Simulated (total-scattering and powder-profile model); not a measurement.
# G(r) of LiInSi₂O₆ with X-rays and with neutrons

LiInSi₂O₆ in the monoclinic space group C2/c; a = 9.807 Å, b = 9.055 Å, c = 5.383 Å and β = 110.5°. Both functions were computed from this structure, cut at Q = 27 Å⁻¹.

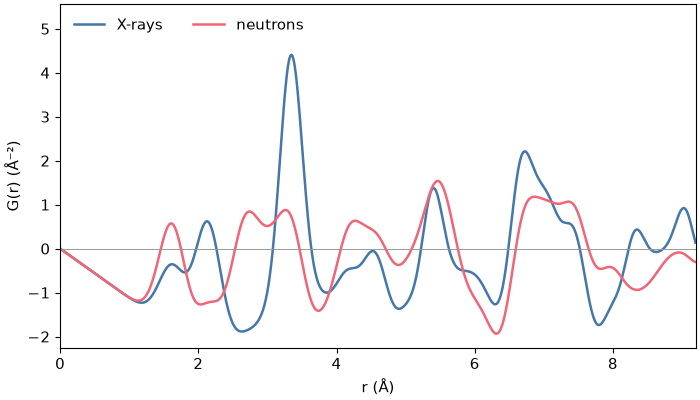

Every pair of atoms contributes at the same distance to both curves, but not with the same weight, since it counts by the product of what both atoms scatter. In–In pairs, nearest at 3.32 Å, have a weight of 14.65 with X-rays and 0.81 with neutrons (1 would be a pair of average scatterers). X-rays weigh atoms by their electrons (In 49, Si 14, O 8 and Li 3), neutrons by nuclear scattering lengths (In 4.1 fm, Si 4.1 fm, O 5.8 fm and Li −1.9 fm).
